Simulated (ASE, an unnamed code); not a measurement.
The Lowdin charge (valence less population) computed for AlH18C6N2Cl3 (Pnma), space group P1.

Level of theory: Kohn-Sham DFT, PBE+D4, PAW (set soft_2), plane waves, in the unnamed code. Settings: cutoff 420 eV, 1×1×1 k-mesh, Fermi-Dirac occupations, smearing width 0.025 eV, threads 4, repeats 1×1×1. One k-point samples the zone, so gaps and level spacings can miss the band edges.

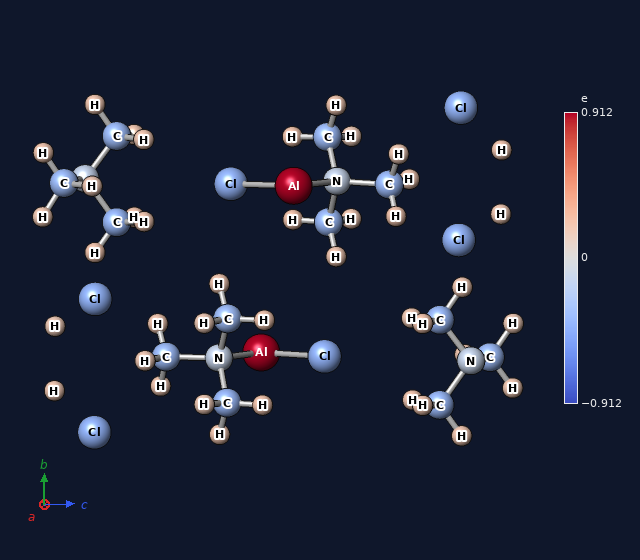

Atoms coloured by Lowdin charge (valence less population). Drawn is a slice 4 Å thick, seen along the normal of the bc plane. Bonds to atoms that aren't drawn are left out.

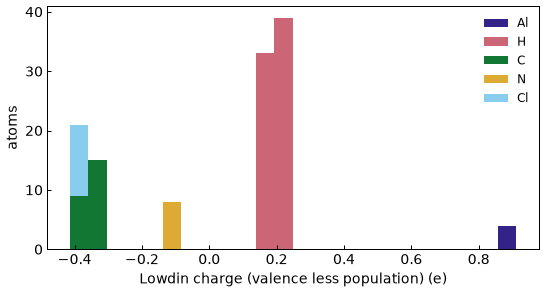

Lowdin charge (valence less population) as a stacked histogram.

Question: Read off the main features.

Of the Lowdin charge (valence less population) by atom, the largest in size is 0.912 e, on Al2; means by element: Al 0.909, H 0.194, C -0.357, N -0.127, Cl -0.396. Electrons move towards the most electronegative element, Cl, which turns negative.

These charges lack the spilled electrons, 0.027 e an atom on average. Lowdin charge (valence less population) by element, in e:

```
element  atoms    mean  spread (r.m.s.)   least  largest
     Al      4   0.909            0.002   0.907    0.912
      H     72   0.194            0.014   0.142    0.214
      C     24  -0.357            0.009  -0.374   -0.340
      N      8  -0.127            0.003  -0.130   -0.120
     Cl     12  -0.396            0.008  -0.414   -0.378
```

The atoms farthest from the mean of their element:

```
atom       x, y, z (Å)  Lowdin charge (valence less population) (e)
 H33  8.20, 1.32, 2.19                                        0.142
 H34  6.22, 8.64, 8.63                                        0.158
 H36  3.41, 3.63, 4.29                                        0.164
 H51  5.06, 3.43, 0.19                                        0.170
 H52  9.42, 6.57, 6.64                                        0.172
 H31  8.64, 3.70, 0.50                                        0.214
  H5  9.52, 2.49, 3.75                                        0.174
 H73  6.94, 6.33, 2.56                                        0.214
```

Wall times in the study that this comes from, which may hold more runs than are used here (AlH18C6N2Cl3, 120 atoms), on shared hosts:

| program | run | level | k-mesh | cutoff | hardware | runs | wall time |
| --- | --- | --- | --- | --- | --- | --- | --- |
| ASE | building the cell | – | – | – | 1 thread of Intel Xeon at 2.80GHz (Skylake/Cascade Lake) | 1 | 1.2 s |
| unnamed code | SCF and DOS | PBE+D4 | 1×1×1 | 420 eV | 4 threads of Arm Neoverse V2 | 1 | 13 s |
| unnamed code | SCF | PBE+D4 | 1×1×1 | 750 eV | 4 threads of Arm Neoverse V2 | 1 | 15 s |
| unnamed code | SCF | PBE+D4, medium-accuracy support functions | 1×1×1 | 420 eV | 4 threads of Arm Neoverse V2 | 7 | 45 s to 3.6 min each |
| unnamed code | SCF | PBE+D4, low-accuracy support functions | 1×1×1 | 420 eV | 4 threads of Arm Neoverse V2 | 1 | 47 s |
| unnamed code | SCF | PBE+D4, high-accuracy support functions | 1×1×1 | 420 eV | 4 threads of Arm Neoverse V2 | 1 | 2.7 min |

[Logs are printed without paths, hosts, clocks, repeated set-up lines and the standing remarks that a program may print on its own settings, such as how far it seeks lower states.]

[Hosts, paths, dates, database ids (printed as entryN), source tags and the programs' standing remarks are cut or masked in the printed files.]
